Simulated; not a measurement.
## Single-point calculation of LiHf16Te48 (part 1 of 2)

LiHf16Te48 (defect cell, 65 atoms in the cell), computed with DFT PBE, scalar-relativistic, plane waves, PAW, spin-polarised.

The structure derives from a Materials Project entry.

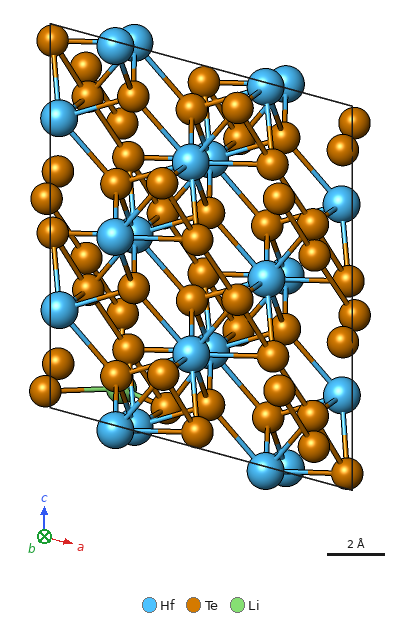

The structure (ball-and-stick view of the cell of the calculation, along the b axis). An atom can appear more than once, as a periodic image.

### Input file
```yaml
crystal:
  lattice:
    - [-4.527647, 3.984508, -10.321598]
    - [-7.365859, 3.984508, 10.321598]
    - [11.893506, 7.969015, 1.0e-06]
  atoms:
    - { symbol: Hf, position: [0.7806429033, 0.9484521873, 0.0102661821] }
    - { symbol: Hf, position: [0.2787215079, 0.4447299608, 0.0098207385] }
    - { symbol: Hf, position: [0.0306782309, 0.1988839352, 0.2608574205] }
    - { symbol: Hf, position: [0.5321409584, 0.6982548093, 0.2630038026] }
    - { symbol: Hf, position: [0.2798642474, 0.4491373915, 0.5105136442] }
    - { symbol: Hf, position: [0.7801750127, 0.9491865012, 0.5107792187] }
    - { symbol: Hf, position: [0.52998472, 0.6990174824, 0.7602796706] }
    - { symbol: Hf, position: [0.0293449308, 0.1982885284, 0.7600842118] }
    - { symbol: Hf, position: [0.9659756086, 0.8015915179, 0.2396158467] }
    - { symbol: Hf, position: [0.4670608757, 0.3051395888, 0.2391716308] }
    - { symbol: Hf, position: [0.2152264383, 0.0530282211, 0.4909210506] }
    - { symbol: Hf, position: [0.7163570935, 0.5527353965, 0.4889304065] }
    - { symbol: Hf, position: [0.465462884, 0.3014935227, 0.7384973982] }
    - { symbol: Hf, position: [0.9648853069, 0.8025835933, 0.7368098441] }
    - { symbol: Hf, position: [0.7133514271, 0.5501827042, 0.9885401299] }
    - { symbol: Hf, position: [0.2157960285, 0.0528102843, 0.9880523206] }
    - { symbol: Te, position: [0.9835925278, 0.6693317804, 0.0395973318] }
    - { symbol: Te, position: [0.4873657913, 0.1739648417, 0.0409311315] }
    - { symbol: Te, position: [0.2397922249, 0.9263283664, 0.2960851448] }
    - { symbol: Te, position: [0.7379414197, 0.4239402535, 0.2921913474] }
    - { symbol: Te, position: [0.4868846278, 0.1744861948, 0.5420403321] }
    - { symbol: Te, position: [0.9878465289, 0.6728008033, 0.5416392453] }
    - { symbol: Te, position: [0.7362035089, 0.423303312, 0.791267621] }
    - { symbol: Te, position: [0.238304741, 0.9241304011, 0.7914261052] }
    - { symbol: Te, position: [0.7593637017, 0.0760288391, 0.2077267272] }
    - { symbol: Te, position: [0.2590232206, 0.5774893231, 0.2069997921] }
    - { symbol: Te, position: [0.0083186211, 0.32806735, 0.4570107483] }
    - { symbol: Te, position: [0.5085763873, 0.8276049521, 0.4583379716] }
    - { symbol: Te, position: [0.2588182551, 0.5764378987, 0.707878678] }
    - { symbol: Te, position: [0.757852224, 0.0792678057, 0.7069201648] }
    - { symbol: Te, position: [0.5090191527, 0.8296869957, 0.9566468098] }
    - { symbol: Te, position: [0.0077790036, 0.3257195847, 0.9574129065] }
    - { symbol: Te, position: [0.7218575005, 0.772513562, 0.1295346496] }
    - { symbol: Te, position: [0.2188891566, 0.2716851325, 0.1290500057] }
    - { symbol: Te, position: [0.9695915051, 0.0223100069, 0.3790617649] }
    - { symbol: Te, position: [0.4698553345, 0.5236523146, 0.3800884679] }
    - { symbol: Te, position: [0.2190723181, 0.2730319915, 0.6294179312] }
    - { symbol: Te, position: [0.718758286, 0.7727140837, 0.6286533922] }
    - { symbol: Te, position: [0.4689361153, 0.5208394982, 0.8776240606] }
    - { symbol: Te, position: [0.9692742262, 0.0221877059, 0.8789845748] }
    - { symbol: Te, position: [0.0263417714, 0.978910163, 0.1204649781] }
    - { symbol: Te, position: [0.5259257514, 0.4786313031, 0.1203358784] }
    - { symbol: Te, position: [0.2767232636, 0.230608446, 0.3711494066] }
    - { symbol: Te, position: [0.7772804789, 0.7294961403, 0.3716959577] }
    - { symbol: Te, position: [0.5258980183, 0.4796043545, 0.6201365734] }
    - { symbol: Te, position: [0.0254153226, 0.9787835352, 0.6207132127] }
    - { symbol: Te, position: [0.7747457876, 0.728648246, 0.8694424865] }
    - { symbol: Te, position: [0.2750613263, 0.2272230928, 0.8694501508] }
    - { symbol: Te, position: [0.8696520253, 0.5459086284, 0.1652670731] }
    - { symbol: Te, position: [0.3738729008, 0.050893711, 0.1665176163] }
    - { symbol: Te, position: [0.1197044454, 0.796046534, 0.4154213067] }
    - { symbol: Te, position: [0.6201037681, 0.2971779834, 0.4144028366] }
    - { symbol: Te, position: [0.370453255, 0.0459707075, 0.6639214281] }
    - { symbol: Te, position: [0.8699162989, 0.5468024384, 0.6642993044] }
    - { symbol: Te, position: [0.6203173338, 0.2956931966, 0.9136976257] }
    - { symbol: Te, position: [0.1177815215, 0.7942888294, 0.9102101476] }
    - { symbol: Te, position: [0.8734682873, 0.2042713305, 0.0862633744] }
    - { symbol: Te, position: [0.3857806146, 0.699974768, 0.0818131505] }
    - { symbol: Te, position: [0.125903781, 0.4551412939, 0.3343741793] }
    - { symbol: Te, position: [0.6237157875, 0.9534203591, 0.3354221285] }
    - { symbol: Te, position: [0.3729986515, 0.7051976163, 0.5863968799] }
    - { symbol: Te, position: [0.875751549, 0.2049360895, 0.5845194772] }
    - { symbol: Te, position: [0.6266225785, 0.9554193516, 0.8345398526] }
    - { symbol: Te, position: [0.1243376078, 0.4543188609, 0.8366386243] }
    - { symbol: Li, position: [0.2356237744, 0.8088780171, 0.1008457182] }
magnetization:
  spin_polarized: true
basis:
  ecutwfc: 420
  fft_grid_basis: typed
kpoints:
  mp_grid: { grid: [1, 1, 1] }
hamiltonian:
  xc: pbe
  pseudopotentials: { kind: paw }
scf:
  occupations: { method: gaussian, width: 0.05 }
  n_extra_bands: 23
output:
  forces: true
  stress: false
  eigenvalues: true
  bader: false
  write_density: false
  volumetric_format: npy
  populations: true
  band_densities:
    - { e_range: [-0.25, 0.25] }
    - { e_range: [-1.2, 0.0] }
    - { e_range: [0.0, 1.2] }
    - { e_range: [0.27, 0.38] }
    - { e_range: [0.59, 0.65] }
    - { e_range: [0.93, 0.99] }
    - { e_range: [1.23, 1.38] }
  dos:
    e_range: [-30, 8]
    de: 0.02
    method: { smearing: { sigma: 0.03, scheme: gaussian } }
    projected: { site_lists: { Hf: [Hf], Li: [Li], Te: [Te] } }
checkpoint:
  read: start.run
  write: ck
  compress: false
  write_wavefunctions: false
  write_every: 100000
```

Launched with:
```bash
dft run input.yaml --threads 8 --pin off --max-ram 16384MiB --backend cpu --events-out ev --progress --plain --runs-dir out
```

### Log
```
Warning: checkpoint.read: spin seed differs: saved 0932cff5e379…, current c398c5e45ed8…; the loaded state replaces the seed-built initial guess (but the starting_ns of a DFT+U solve that opens without the state's occupation matrices), so the run may converge into the producing seed's basin, or, where the symmetry group that follows from this deck's starting moments and starting_ns does not hold the saved magnetisation, lose that magnetisation at its first build. Where atoms have moved since the state was saved, this difference can also decide whether moments are moved with them. A self-consistent run of this deck without the state starts from its starting moments and, under a DFT+U term, its starting_ns
scf.n_extra_bands = 23 over 594 filled bands (N_el = 1187.0): the run solves 617 bands
Engine: dft, x86_64-unknown-linux-gnu
Pseudopotentials: kind: paw
Pseudopotential: Hf, paw, valence charge 26, recommended cutoff 420 eV (normal), Hf.paw
Pseudopotential: Te, paw, valence charge 16, recommended cutoff 420 eV (normal), Te.paw
Pseudopotential: Li, paw, valence charge 3, recommended cutoff 420 eV (normal), Li.paw
Functional definition: PBE
  parameter kappa = 0.804
  parameter beta = 0.06672455060314922
  exchange = pbe_x(kappa = kappa, mu = beta*pi^2/3)
  correlation = pbe_c(beta = beta)
Crystal: 65 atoms, lattice volume = 1956.553 Å³
Basis set: ecut = 420 eV, 38223 PW (Γ), exchange–correlation on 160×180×192 points (8 copies of the dense FFT grid, shifted against one another)
Bands: 617, of which v1, the nominal top of the filled ones, is band 594 counted from 1 (593 counted from 0)
Symmetry: 1 space group operations
Space group: P1 (ITA 1), of the structure as read, at distance tolerance 1.3e-4 Å
k-points: 1
Non-local potential: Hf, projectors of the file, l = 0: 3, l = 1: 2, l = 2: 2, l = 3: 3
Non-local potential: Te, projectors of the file, l = 0: 2, l = 1: 2, l = 2: 2, l = 3: 2
Non-local potential: Li, projectors of the file, l = 0: 3, l = 1: 2, l = 2: 1
PAW form: soft (Blöchl's): semilocal exchange-correlation on the pseudo side does not see the compensation charge
PAW one-centre angular grid: Hf, 590 points (default); XC on 64 Gauss nodes
PAW one-centre angular grid: Te, 590 points (default); XC on 64 Gauss nodes
PAW one-centre angular grid: Li, 110 points (default); XC on 64 Gauss nodes
Initial density: read from a saved state, or passed on in memory by an earlier SCF of this step, an earlier step, the calling program or the single point that the run made first
Stability of the state it starts from, as read at its close in the collinear treatment: not read negative (Ritz values of 1 − χ₀K, real part plus size of imaginary part, from 0.99 to 1.1, by its mixing steps under no symmetry); its run was given moments
Initial wavefunctions: pseudopotential atomic-orbital guess
Functional: x = pbe(κ = 0.804, μ = 0.2195149727645171), c = pbe(β = 0.06672455060314922)
iter 1 solved again at ethr=8.21e-8 eV; its pass at ethr=3.10e-3 eV (dr2=9.75e-4 eV) is discarded
SCF iter   1: F=—  HF=-586825.422516 eV  |F-HF|=—  |Δ(HF+E_count)|=         —  Δρ=6.40e-7 (↑6.40e-7 ↓6.35e-7)  dr2=8.38e-8  dr2_m=3.65e-12  M=0.000 μB ∫|m|=0.000 μB  β_m=0.30  ethr=8.21e-8  ⟨swp⟩=4.0  Hψ=8514  notcnv=0
eigensolver tolerance schedule: the retry pair's looser diagonalisation over-reported the residual by 11639.88 of it (diagonalisation noise at 0.45 of the residual, at the tolerance the schedule requests for it); recorded, not acted on — ethr = c·dr2/N_el stays at c = 1.0e-1
preconditioner: auto → Resta (q_TF=auto, 2.510 Å⁻¹)  ε∞=5.8  [insulator: Δε(μ)=0.311 eV  Ē_g=9.208 eV  σ=0.050 eV  W_gap=0.66  n_scr=526 (ndim 8)  ℏωp=20.2 eV  f_vac=0.076  D(μ)=36.27/eV (n_scr^D=202)  ε∞_Penn≈5.8]
spin=Collinear: Resta preconditioning applied to the charge; magnetization (m = ρ↑ − ρ↓) channel mixes plain (no charge-response kernel on spin).
SCF iter   2: F=—  HF=-586825.423423 eV  |F-HF|=—  |Δ(HF+E_count)|=   9.07e-4  Δρ=4.27e-7 (↑4.27e-7 ↓4.23e-7)  dr2=2.95e-8  dr2_m=2.00e-12  M=0.000 μB ∫|m|=0.000 μB  β_m=0.50  ethr=7.06e-12  ⟨swp⟩=7.0  Hψ=6346  notcnv=0
SCF iter   3: F=-586825.423423 eV  HF=-586825.423423 eV  |F-HF|=3.84e-9  |Δ(HF+E_count)|=   1.63e-8  Δρ=2.61e-7 (↑2.61e-7 ↓2.61e-7)  dr2=1.01e-8  dr2_m=7.40e-13  M=0.000 μB ∫|m|=0.000 μB  ethr=2.49e-12  ⟨swp⟩=1.0  Hψ=3664  notcnv=0
SCF 1 converged in 3 iterations: F = -586825.423423 eV  dr2 = 1.01e-8
  greatest PAW one-centre occupation: 1.000 electrons in one spin orbital (limit 2), on the Li atom at site 64 (counted from 0), in its partial waves of l = 0
NSCF: frozen V_eff on 1 k-points
SCF converged after 3 iterations
Stability not told: four more passes, on both sides of the state, did not bear out a value that the check read (what they give back stands 9.5e-2 off what the trial steps together say and has a step dependence of 7.0e-4, where 4.1e-2 is allowed for the two together; they point to 4.4e-1, and to 3.4e-1 with those two taken off, where more than the noise floor of 3.5e-5 is asked); the value that it reports is 4.1e-1: no lower mode is shown, and none is ruled out
Magnetization: 0.0000 μB (593.5000 up, 593.5000 down)
Absolute magnetization: 0.0000 μB (∫|ρ↑−ρ↓|, with the PAW one-centre terms)
Spin contamination: 0.0000 ħ² per cell (⟨S²⟩ above its minimum at these occupations)
Per-site moments (μB) at R_I (Å): [(-2.5455841342033283e-8, 1.2077574724318727), (-4.506455206052395e-8, 1.205188264114989), (-3.343328837776537e-8, 1.2081605737883958), (-3.8506380117107794e-8, 1.2087012326144533), (-1.550014405423694e-8, 1.2083009932403563), (-3.6436007387670696e-8, 1.2090266490747765), (-1.96521290995612e-8, 1.2076082712654344), (-2.986940697630301e-8, 1.20738596987302), (-2.5810823708339655e-8, 1.2187836445400748), (3.3206053988543552e-9, 1.2046866430196408), (-1.8679497510902356e-8, 1.2035885806669304), (6.632674271360193e-9, 1.207872181883102), (2.7025723477243013e-9, 1.2052134460195918), (-1.6865030745983143e-8, 1.2074655132288898), (-3.39719111386308e-8, 1.2025832241458287), (-6.89167069028552e-9, 1.208603091914977), (5.97316616831994e-8, 1.1385873380935825), (1.5181956499562574e-7, 1.2029743586506443), (7.906599264140666e-8, 1.1370868075170935), (1.453811454583688e-7, 1.2046866430196408), (1.0743817952353877e-7, 1.2052134460195918), (1.6405538457719944e-7, 1.20535920742704), (1.2027761830106434e-7, 1.2053280596972733), (1.561407485833843e-7, 1.203209740372024), (2.231470938484883e-7, 1.2001807692212518), (1.999692499562701e-7, 1.2144384222950386), (2.231219501134204e-7, 1.2080519360464763), (1.9589329693869775e-7, 1.2012412084688464), (1.8201128233374532e-7, 1.2020773406170835), (1.8353430718456177e-7, 1.2029908591887921), (1.951441580130407e-7, 1.201234858032797), (1.8143088426352255e-7, 1.202064936541276), (4.808071588877692e-7, 1.2230381043251297), (4.337027778420491e-7, 1.231580449513002), (5.277640526117869e-7, 1.2299876979526911), (4.609790924788386e-7, 1.2306215927384407), (5.358394561545721e-7, 1.2319435618342292), (4.827693739767698e-7, 1.22593701367782), (4.83135257226809e-7, 1.2255689766795979), (4.5776862449410644e-7, 1.2280001872308655), (7.09015874420276e-8, 1.2272054257103704), (7.528072836120411e-8, 1.227365576309599), (1.0735633742519044e-7, 1.2262972836794812), (7.716448087996138e-8, 1.2199959368613544), (1.0554359576791877e-7, 1.2273955967707217), (8.667234403654324e-8, 1.2264511404246474), (1.1472829439611967e-7, 1.222675137626046), (6.997446624534011e-8, 1.228661334244519), (1.4189769170960488e-7, 1.2052526213555603), (8.228020999587433e-8, 1.1631829457620442), (1.7574990696081454e-7, 1.2065388942633382), (1.0028679525732248e-7, 1.2054139765542875), (1.488602177405583e-7, 1.2069931619284937), (1.2314737566657908e-7, 1.20535920742704), (1.5947038881438506e-7, 1.2058540475613964), (5.251734272865928e-8, 1.1645582988959768), (2.501475214291708e-7, 1.2001807692212518), (1.5683356725476443e-7, 1.1038368657839255), (2.527296377719859e-7, 1.2080519360464763), (1.9273425607622363e-7, 1.2012412084688464), (2.3479770437072472e-7, 1.2020773406170835), (2.144179435991305e-7, 1.2029908591887921), (2.661098038071763e-7, 1.201234858032797), (2.0317149392165245e-7, 1.202064936541276), (1.8321219613657625e-8, 1.1038368657839255)]
Free energy (F): -586825.423423 eV
Harris-Foulkes:  -586825.423423 eV  (|F-HF|=3.84e-9)
Internal energy: -586825.378086 eV  (E = F + TS)
E sigma→0 (E₀):  -586825.400754 eV
Entropy (-TS):   -0.045337 eV (-0.697 meV/atom)
Fermi energy:    10.449479 eV
```

Time and hardware: the run behind this (65 atoms in its input, 3 SCF iterations) took 4.1 min of wall time on 8 threads of Intel Xeon Platinum 8488C (Sapphire Rapids), with a peak memory of 10 GiB. The host was shared, so the time is rough. The program was a development build.
